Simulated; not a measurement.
**CH$_{6}$BClSi: single-point calculation**

CH$_{6}$BClSi, computed with RKS BLYP-D4/def2-TZVPP.

The geometry comes from this level: PBE0-D4/def2-TZVP.

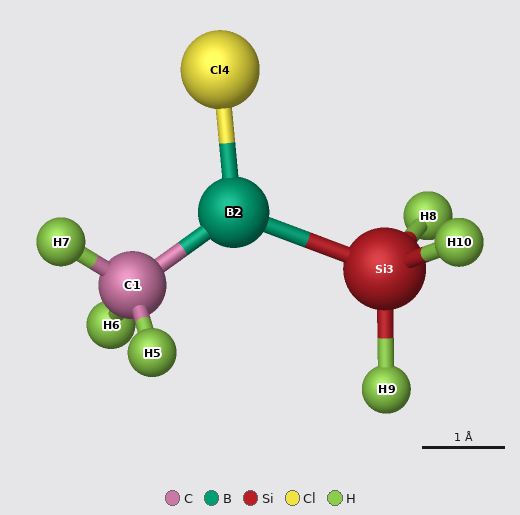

*The structure as given in the input (ball-and-stick view, seen at a tilt; atoms are numbered from 1 in the order of the input).*

Bond lengths as drawn: B–C 1.55 Å, B–Cl 1.76 Å, B–Si 2.03 Å, C–H 1.09 to 1.10 Å and H–Si 1.49 Å.

Input
```yaml
crystal:
  periodic: [false, false, false]
  atoms:
    - {symbol: C, position_ang: [-0.588371, 1.315542, -0.663439]}
    - {symbol: B, position_ang: [-0.310425, -0.206836, -0.540774]}
    - {symbol: Si, position_ang: [0.767892, -1.065908, 0.944312]}
    - {symbol: Cl, position_ang: [-0.967638, -1.307145, -1.745230]}
    - {symbol: H, position_ang: [0.323408, 1.898295, -0.494706]}
    - {symbol: H, position_ang: [-1.258473, 1.599048, 0.160645]}
    - {symbol: H, position_ang: [-1.052288, 1.620893, -1.602378]}
    - {symbol: H, position_ang: [0.002968, -2.179429, 1.569439]}
    - {symbol: H, position_ang: [1.146301, -0.093225, 2.007258]}
    - {symbol: H, position_ang: [2.019928, -1.632532, 0.367672]}
basis:
  gaussian: {orbitals: def2-TZVPP}
hamiltonian: {xc: {name: BLYP}, dispersion: d4}
output: {orbitals: {seedname: orbitals}}
```

The program's output
```
Functional definition: BLYP
  name "BLYP"
  cite "Becke, Phys. Rev. A 38, 3098 (1988) doi:10.1103/PhysRevA.38.3098"
  cite "Lee, Yang & Parr, Phys. Rev. B 37, 785 (1988) doi:10.1103/PhysRevB.37.785"
  parameter beta = 0.0042
  parameter a = 0.04918
  parameter b = 0.132
  parameter c = 0.2533
  parameter d = 0.349
  exchange = b88_x(beta = beta)
  correlation = lyp_c(a = a, b = b, c = c, d = d)
1285 factors; their error is unknown
mean field evaluation 1: about -22200.7821 eV, gradient 6.8e1 eV
mean field evaluation 2: about -22180.8249 eV, gradient 1.0e2 eV
mean field evaluation 4: about -22211.8511 eV, gradient 1.1e1 eV
mean field evaluation 8: about -22212.1107 eV, gradient 4.0e-1 eV
mean field evaluation 16: about -22212.1109 eV, gradient 2.0e-5 eV
mean field -22212.11091734 eV, -816.2800203026 hartree, gradient 2.0e-5 eV, S^2 0.000000; 0 other end points of the search recorded, 0 dependent functions left out
reference -22212.11131299 eV, -816.2800348426 hartree; 24, 24 occupied and 206, 206 virtual orbitals, 1285 factors
Total energy: -22212.56791164 eV, -816.2968145334 hartree
```

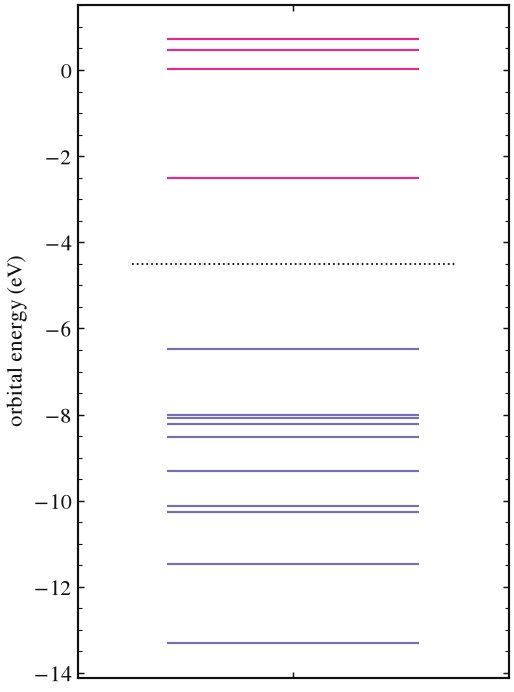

*Orbital energies near the frontier; the dotted line parts filled from empty levels, and levels within 0.02 eV of each other stand side by side.*

Highest filled −6.47 eV, lowest empty −2.52 eV, 3.95 eV apart.

Key numbers

```json
{"quantity": "outcome", "value": "converged"}
{"quantity": "total energy", "value": "−22212.5679 eV"}
{"quantity": "mean-field energy", "value": "−22212.1113 eV"}
{"quantity": "dispersion energy", "value": "−0.4566 eV"}
{"quantity": "SCF solution under orbital rotations", "value": "stable"}
{"quantity": "HOMO", "value": "−6.47 eV"}
{"quantity": "LUMO", "value": "−2.52 eV"}
{"quantity": "hardware", "value": "2 CPU threads, shared host"}
{"quantity": "wall time", "value": "2.9 s (CPU time 5 s)"}
{"quantity": "peak memory", "value": "0.31 GiB"}
```
